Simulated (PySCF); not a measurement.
# BLYP/cc-pVDZ run of C3H6 (SMILES C=CC)

What is the vertical singlet–triplet gap of C3H6 at BLYP/cc-pVDZ? 

Program for the calculation: PySCF 2.14.0.

1 further run of the same task is left out (set aside as unsound or not needed). Runs told in other sessions of the task aren't counted.

**The experiment to reproduce.**

From NIST CCCBDB, for the gas: dipole moment 0.36 D.

The results are compared with them further down.

## 1. The system as given

The species is C3H6 (9 atoms), meant as a singlet with charge 0. As SMILES, `C=CC`. Geometry: relaxed at PBE0-D4/def2-TZVP.

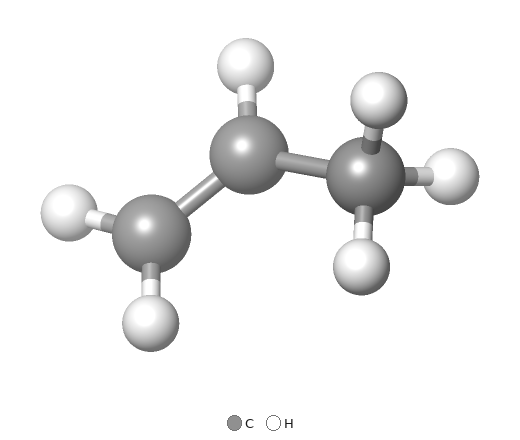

Viewed from a chosen angle; carbon grey, hydrogen white.

## 2. The energy at BLYP/cc-pVDZ

File calc.py:

```python
# C=CC
from pyscf import gto, dft

mol = gto.M(
    atom='''
C     -2.134257     1.047097    -1.096419
C      0.297821     0.503234    -0.845463
C      1.407657    -1.027255     1.240416
H     -3.523961     0.383047     0.259648
H     -2.826085     2.172807    -2.661112
H      1.619495     1.212259    -2.253120
H      2.384078    -2.693427     0.499455
H      2.816448     0.063117     2.291860
H     -0.041385    -1.661258     2.564925
''',
    charge=0,
    spin=0,
    verbose=3,
    unit='bohr',
    max_memory=1860,
    basis='cc-pvdz',
)

mf = dft.RKS(mol, xc='blyp')
mf.grids.level = 5
mf.conv_tol = 1e-10
mf.kernel()
if not mf.converged:
    mf = mf.newton().run(mf.mo_coeff, mf.mo_occ)

e_tot = mf.e_tot
print('E(%s) = %.9f' % ('BLYP', e_tot))
```

The run is started by

```console
$ OMP_NUM_THREADS=1 python calc.py
```

Standard output:

```text
converged SCF energy = -117.830430781654
E(BLYP) = -117.830430782
```

Wall time 7.5 s (1 thread of Intel Xeon 6975P-C (Granite Rapids), shared host); peak memory 0.36 GiB.

## 3. The triplet, same level

File run.py:

```python
from pyscf import gto, dft

molecule = gto.Mole()
molecule.atom = '''
C   -1.129400   0.554100  -0.580200
C    0.157600   0.266300  -0.447400
C    0.744900  -0.543600   0.656400
H   -1.864800   0.202700   0.137400
H   -1.495500   1.149800  -1.408200
H    0.857000   0.641500  -1.192300
H    1.261600  -1.425300   0.264300
H    1.490400   0.033400   1.212800
H   -0.021900  -0.879100   1.357300
'''
molecule.max_memory = 1860
molecule.verbose = 3
molecule.spin = 2
molecule.basis = 'cc-pvdz'
molecule.build()

myscf = dft.UKS(molecule)
myscf.xc = 'blyp'
myscf.grids.level = 5
myscf.conv_tol = 1e-10
myscf.kernel()
if not myscf.converged:
    myscf = myscf.newton().run(myscf.mo_coeff, myscf.mo_occ)

energy = myscf.e_tot
print(f'total energy: {energy:.8f} hartree')
```

The run is started by

```console
$ OMP_NUM_THREADS=1 python run.py
```

Standard output:

```text
WARN: HOMO -0.0866781654204285 >= LUMO -0.305317854191331

WARN: HOMO 0.0374842893647371 >= LUMO -0.0979488621713824

WARN: HOMO -0.0464983656988682 >= LUMO -0.183104255170322

WARN: HOMO -0.0459124787960943 >= LUMO -0.178951229367687

WARN: HOMO -0.0475772291731471 >= LUMO -0.1793560954378

WARN: HOMO -0.0470285105700765 >= LUMO -0.178623218300956

WARN: HOMO -0.0472162266092693 >= LUMO -0.178777051410787

WARN: HOMO -0.0472113557270335 >= LUMO -0.178729051781636

WARN: HOMO -0.0472105759099528 >= LUMO -0.178731231952948

WARN: HOMO -0.0472082132448852 >= LUMO -0.178729971122337

WARN: HOMO -0.0472079908670673 >= LUMO -0.178730129333719

WARN: HOMO -0.0472084309911174 >= LUMO -0.17873045686697

converged SCF energy = -117.659219365341  <S^2> = 2.0051575  2S+1 = 3.0034364
total energy: -117.65921937 hartree
```

It took 13 s on 1 thread of Intel Xeon 6975P-C (Granite Rapids), shared host; peak memory 0.38 GiB.

## 4. What came out

At BLYP/cc-pVDZ:

| quantity | value |
| --- | --- |
| singlet: total energy | -117.83043 Eh |
| singlet: dipole moment | 0.43 D |
| singlet: HOMO energy | -5.88 eV |
| singlet: LUMO energy | -0.14 eV |
| singlet: HOMO–LUMO gap | 5.74 eV |
| triplet: total energy | -117.65922 Eh |
| triplet: dipole moment | 0.39 D |
| triplet: HOMO energy (highest over α and β) | -1.28 eV |
| triplet: ⟨S²⟩ | 2.005 |
| vertical energy of the triplet above the singlet | 4.659 eV |

What this shows: At this shape the triplet lies 4.66 eV (107 kcal/mol) above the singlet. Mulliken charges (singlet) run from -0.10 on C2 to +0.08 on C3. At BLYP/cc-pVDZ: Experiment gives 0.36 D for the dipole moment (NIST CCCBDB), so the computed value is 0.07 D (19 %) too high. Mulliken charges (triplet) run from -0.13 on C2 to +0.08 on C3; they depend strongly on the basis.
